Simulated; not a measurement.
# Infrared spectrum of SiO₂ from first principles

Stishovite (SiO₂, space group P4₂/mnm, No. 136); a = 4.194 Å and c = 2.678 Å. Zone-centre modes computed with PBEsol by density-functional perturbation theory on 2 × 2 × 4 wavevectors (a plane-wave cutoff of 420 eV and 6 × 6 × 8 k-points), at the computed lattice constants. Each line is drawn with a width of 10 cm⁻¹, chosen for the plot; the lines are those of transverse modes, and the longitudinal ones of polar modes lie higher.

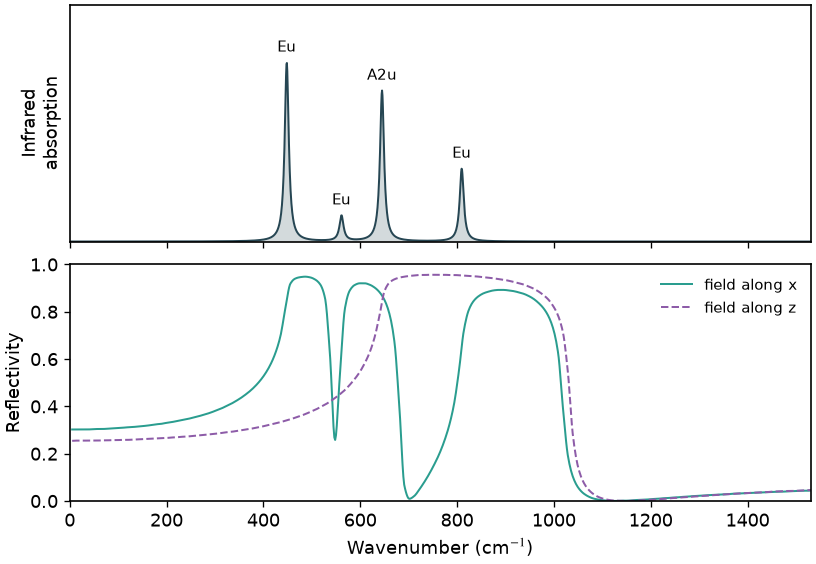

Of the 18 modes at the zone centre three are acoustic. The other 15 lie at 11 frequencies. The strongest infrared line is the Eu one at 448.2 cm⁻¹. With the field along x more than 80 % of the light is reflected from about 445 to 530 cm⁻¹, from about 570 to 660 cm⁻¹ and from about 825 to 985 cm⁻¹: reststrahlen bands. The reflectivity treats each mode as an oscillator whose damping is assumed to be 2 % of its frequency.

| frequency (cm⁻¹) | modes | symmetry | infrared (strongest = 100) |
| --- | --- | --- | --- |
| 216.5 | 1 | B1g | 0 |
| 375.0 | 1 | B1u | 0 |
| 448.2 | 2 | Eu | 100 |
| 561.3 | 2 | Eu | 14 |
| 571.6 | 2 | Eg | 0 |
| 575.6 | 1 | A2g | 0 |
| 645.0 | 1 | A2u | 84 |
| 737.0 | 1 | A1g | 0 |
| 741.6 | 1 | B1u | 0 |
| 809.6 | 2 | Eu | 41 |
| 925.6 | 1 | B2g | 0 |

Measured cost: 2 min on 4 threads of Arm Neoverse V1, shared host (DFPT phonons, PBEsol, SiO2, 6 atoms, k-mesh 6×6×8, cutoff 420 eV, q-mesh 2×2×4).
